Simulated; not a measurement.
# FeSi2 (Linzhiite) (P4/mmm): notebook, part 2 of 2

The steps go on from the part before.

## 6. Relaxation of cell and atoms, LDA, collinear spin, ferromagnetic start

Input file input.yaml:

```yaml
crystal:
  lattice:
    - [2.684, 0.0, 0.0]
    - [0.0, 2.684, 0.0]
    - [0.0, 0.0, 5.128]
  atoms:
    - { symbol: Fe, position: [0.0, 0.0, 0.0], spin: 3.0 }
    - { symbol: Si, position: [0.5, 0.5, 0.73] }
    - { symbol: Si, position: [0.5, 0.5, 0.27] }
hamiltonian:
  xc: lda
  pseudopotentials: { kind: paw }
magnetization:
  spin_polarized: true
kpoints:
  mp_grid: { grid: [10, 10, 5] }
scf:
  occupations: { method: fermi_dirac, width: 0.05 }
output:
  forces: true
  stress: true
  eigenvalues: true
  write_density: true
  write_potential: true
  elf: true
  volumetric_format: npy
relax:
  f_tol: 0.01
  max_steps: 40
  cell: { stress_tol: 0.05 }
```

Potentials or basis: built-in PAW.

On the command line:

```sh
$ dft run input.yaml --threads 2 --pin off --max-ram 5632MiB --backend cpu --events-out ev --progress --plain --runs-dir out
```

What it wrote:

```text
Warning: RAYON_NUM_THREADS=2 ignored (pool sized by the plan → 2); use --threads N
Engine: dft, aarch64-unknown-linux-gnu
Pseudopotentials: kind: paw
Pseudopotential: Fe, paw, valence charge 16, recommended cutoff 420 eV (normal), Fe.paw
Pseudopotential: Si, paw, valence charge 4, recommended cutoff 420 eV (normal), Si.paw
Functional definition: SPW92
  exchange = slater_x
  correlation = pw_c
Crystal: 3 atoms, lattice volume = 36.941 Å³
Basis set: ecut = 420 eV, 741 PW (Γ)
Bands: 18, of which v1, the nominal top of the filled ones, is band 12 counted from 1 (11 counted from 0)
Symmetry: 16 space group operations
Space group: P4/mmm (ITA 123), of the structure as read, at distance tolerance 3.3e-5 Å
Magnetic group: BNS 123.339 (UNI 999), of the structure as read, at distance tolerance 3.3e-5 Å
k-points: 63 of 500
Non-local potential: Fe, projectors of the file, l = 0: 3, l = 1: 2, l = 2: 3, l = 3: 1
Non-local potential: Si, projectors of the file, l = 0: 2, l = 1: 2, l = 2: 2
PAW form: soft (Blöchl's): semilocal exchange-correlation on the pseudo side does not see the compensation charge
PAW frozen core: Fe, regenerated for the run's functional, and the local potential with it (the file was generated under x = pbe(κ = 0.804, μ = 0.2195149727645171), c = pbe(β = 0.06672455060314922))
PAW frozen core: Si, regenerated for the run's functional, and the local potential with it (the file was generated under x = pbe(κ = 0.804, μ = 0.2195149727645171), c = pbe(β = 0.06672455060314922))
PAW one-centre angular grid: Fe, 590 points (default); XC on 64 Gauss nodes
PAW one-centre angular grid: Si, 110 points (default); XC on 64 Gauss nodes
Initial density: superposition of atomic densities (chi_scale 0.1, normalization cell)
Starting moments: Σ|m| = 3 μB on 1 of 3 sites
[... 114 lines left out ...]
  E_aug_tail   = 0.000908  (compensation charges beyond the density's cutoff)
  E_ewald      = -1913.224267
  E_core_change = 0.570197  (= ΣΔE_core)
  E_smearing   = -0.009547  (= −TS)
  E_closure    = -0.000000  (closes the sum)
  Σ components = -5638.911128   (vs F -5638.911128, Δ=0.00e0)
--- Forces (eV/Å), atoms counted from 1 ---
  atom   1  Fe     0.00000000    -0.00000000     0.00000000
  atom   2  Si     0.00000000     0.00000000     0.00049419
  atom   3  Si     0.00000000     0.00000000    -0.00049419
  max |Σ_I F_I| component: 2.96e-31 eV/Å
--- Stress (GPa, compression-positive) ---
       -0.027018       0.000000       0.000000
        0.000000      -0.027018       0.000000
        0.000000       0.000000      -0.042690
  P = ⅓ Tr σ = -0.0322 GPa (-0.322 kbar)
--- Band table (eV; the first three rows and the last of 126) ---
  k-point 0 ↑: bands = ["-71.7574", "-38.2644", "-38.2644", "-38.1557", "0.4447", "5.3629", "6.4786", "10.8403", "12.8754", "13.0255", "13.0255", "13.9631", "19.2279", "19.2279", "21.2747", "21.8301", "22.7417", "22.7934"]
  k-point 1 ↑: bands = ["-71.7574", "-38.2643", "-38.2643", "-38.1557", "0.6731", "3.9789", "8.0770", "10.8470", "12.7818", "13.0091", "13.0091", "13.9633", "19.3730", "19.4866", "19.4866", "21.4279", "23.1731", "23.1731"]
  k-point 2 ↑: bands = ["-71.7574", "-38.2643", "-38.2643", "-38.1557", "1.3420", "2.5033", "9.9285", "10.8578", "12.4050", "12.9831", "12.9831", "13.9635", "17.5140", "20.1606", "20.1606", "21.0359", "21.7573", "21.7573"]
  k-point 62 ↓: bands = ["-71.7281", "-38.4004", "-38.4004", "-38.1219", "6.9547", "9.1996", "9.1996", "10.1735", "11.1857", "11.1857", "12.6701", "14.7656", "15.1541", "15.1541", "15.8819", "17.3582", "18.5985", "18.9774"]
--- Relaxed structure (4 steps of the walk, 4 accepted, 1 SCFs on fresh bases) ---
  F+E_penalty+E_count = -5638.91112776 eV   max|allowed force component| = 4.942e-4 eV/Å   (the final SCF, on the basis selected at the relaxed cell)
  cell:  # Å, volume = 35.8479 Å³
    - [2.6602845037596308, -1.5520962536061236e-34, 0.0]
    - [0.0, 2.6602845037596308, 0.0]
    - [0.0, 0.0, 5.065330190638723]
  atoms:
    - { symbol: Fe, position: [4.111018494679036e-36, 3.737289540617306e-37, 0.0] }
    - { symbol: Si, position: [0.5, 0.5, 0.728772548756457] }
    - { symbol: Si, position: [0.5, 0.5, 0.2712274512435431] }
```

v_z.tsv:

```text
# z_ang	v_es[eV]	v_tot_up[eV]	v_tot_dn[eV]
# format = dft-planar-average/11
# xc	lda
# density_cutoff_ev	1680
# datasets	Fe=:simpson_from_first_knot:soft:shift=-2091163	Si=:simpson_from_first_knot:soft:shift=-1875348
# lattice	2.660284504	-0.000000000	0.000000000
# lattice	0.000000000	2.660284504	0.000000000
# lattice	0.000000000	0.000000000	5.065330191
# sites	3
# site	26	0.000000000	0.000000000	0.000000000
# site	14	1.330142252	1.330142252	3.691473593
# site	14	1.330142252	1.330142252	1.373856597
0.000000	-1.017624e0	-1.578431e1	-1.578431e1
0.140704	-6.018368e-1	-1.525122e1	-1.525122e1
0.281407	5.344059e-1	-1.379464e1	-1.379464e1
0.422111	2.142615e0	-1.174161e1	-1.174161e1
0.562814	3.704987e0	-9.699255e0	-9.699255e0
0.703518	4.311641e0	-8.688483e0	-8.688483e0
[... 28 lines left out ...]
4.783923	5.344059e-1	-1.379464e1	-1.379464e1
4.924627	-6.018368e-1	-1.525122e1	-1.525122e1
```

Wall time 17 s (2 threads of Arm Neoverse V2, shared host); peak memory 0.37 GiB.

What came out:

| Item | Value |
| --- | --- |
| Free energy | -5638.9111 eV |
| Relaxed volume | 11.95 Å³/atom |
| Relaxed cell | a = 2.660 Å, b = 2.660 Å, c = 5.065 Å, α = 90.00°, β = 90.00°, γ = 90.00° |
| Space group after relaxing (to 0.05 Å) | P4/mmm (No. 123) |
| Energy gained by relaxing | 7.3 meV/atom |
| Ionic steps | 5 |
| Pressure after relaxing | 0.0 GPa |
| Band gap on the k mesh | none (metal or under the smearing width) |
| Net moment | 0.00 μB per cell |
| Absolute moment | 0.00 μB per cell |

The path:
```csv
step,energy change (eV),largest force (eV/Å),volume (Å³)
1,0.0000,0.0718,36.94
2,-0.0195,0.0772,36.21
3,-0.0225,0.0069,35.83
4,-0.0225,0.0007,35.85
5,-0.0219,0.0005,35.85
```

Final structure:
```xyz
3
Lattice="2.6603 0.0000 0.0000 0.0000 2.6603 0.0000 0.0000 0.0000 5.0653" Properties=species:S:1:pos:R:3 pbc="T T T"
Fe    0.0000    0.0000    0.0000
Si    1.3301    1.3301    3.6915
Si    1.3301    1.3301    1.3739
```

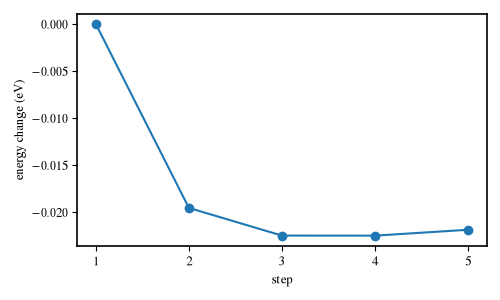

Energy along the run.

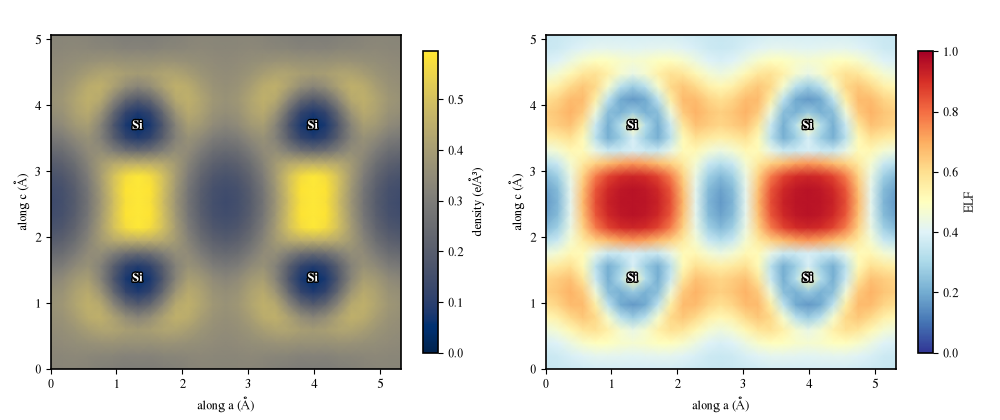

Density (left) and ELF (right) in the ac plane at y = 0.500 (fractional), which holds Si. Only atoms in the plane are labelled. Both are smooth PAW fields of the valence electrons: close to the nuclei they are not physical.

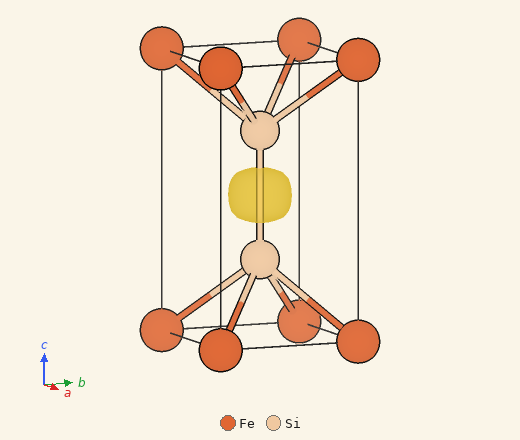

Surface of ELF = 0.85, just under the lower of the main maxima, in one cell; it is cut at the cell's faces.

Maxima of ELF: 0.96 on the Si–Si line, 1.2 Å from Si.

Caveat: the starting moments collapsed, and a magnetic state may lie lower; the plane-wave basis is chosen anew once the cell has moved, so the energies of steps on either side of that aren't comparable; the PAW data sets come from PBE, with cores solved anew for the run's functional, which leaves a small shift of forces and pressure; the starting moments weren't kept. LDA usually gives volumes a few per cent too small.

## 7. The runs side by side

```csv
fixed moment (μB),pressure (GPa),moment (μB),largest force (eV/Å)
3.0,28.5,3.00,2.01
3.8,38.5,3.80,2.58
4.5,47.7,4.50,3.07
6.0,64.6,6.00,3.14
```

Alike in all rows: task single point; level PBE; potentials or basis built-in PAW; spin collinear, ferromagnetic start; cell as given; k mesh 8 × 8 × 5; cutoff (eV) 420; smearing fermi-dirac 0.05 eV.

Caveats: the pressure on the cell as given is tens of GPa; the total moment is fixed, so each spin has its own Fermi level; forces of over 1 eV/Å show positions far from the minimum, so gaps and moduli don't describe the material at rest; the thresholds are loose for stress.

Total energies depend on the potentials used, so only differences within one code and one set of settings carry meaning.
